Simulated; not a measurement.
# HfSi₂: X-ray emission and the states behind it

HfSi₂ in the orthorhombic space group Cmcm, with a = 3.672 Å, b = 14.570 Å and c = 3.641 Å. Computed with LDA (a plane-wave cutoff of 420 eV and 10 × 10 × 10 k-points); the density of states was taken on 16 × 16 × 16 k-points. Each emission line was made from the density of states around the emitting atom, broadened by 0.5 eV (Gaussian, full width), by the core hole's lifetime and by 0.08 eV more for each eV of depth, for the lifetime of the hole that is left in the band, without transition matrix elements; energies count from the Fermi level, not from the core level.

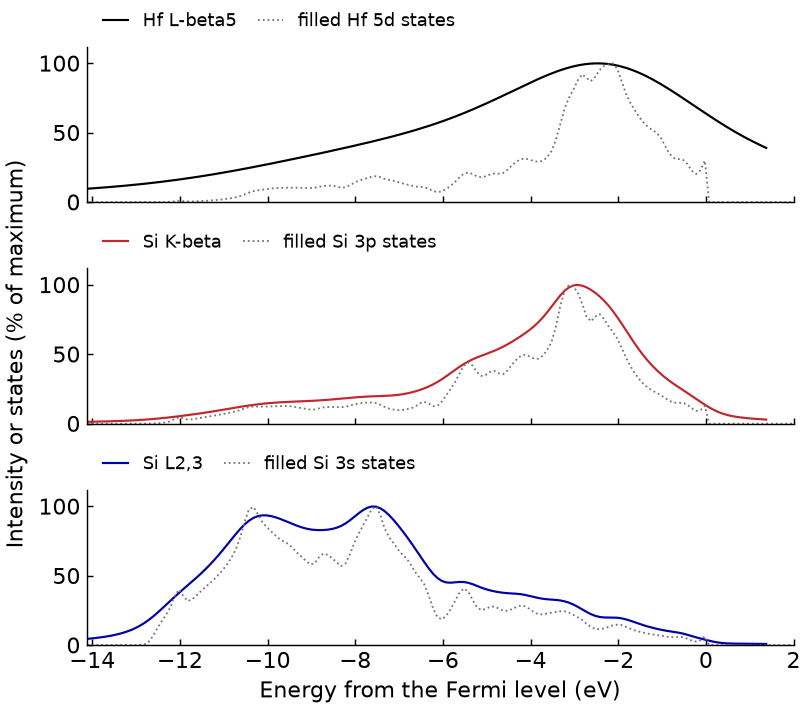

Maxima of at least 15 % of a line's height: Hf L-beta5 at −2.5 eV; Si K-beta at −3.0 eV; Si L2,3 at −10.1 eV (94 %), −7.6 eV (100 %) and −5.6 eV (46 %). Each line shows only some of the states around its own atom: Hf L-beta5 the d states of Hf; Si K-beta the p states of Si; Si L2,3 the s and d states of Si (this run's projection holds Si 3s alone).

The run has no spin–orbit coupling, which matters for Hf.

Run time: 1.8 min on 2 threads of Arm Neoverse V1, shared host (SCF, bands and DOS, LDA, HfSi2, 6 atoms, k-mesh 10×10×10, cutoff 420 eV, dense mesh 16×16×16).
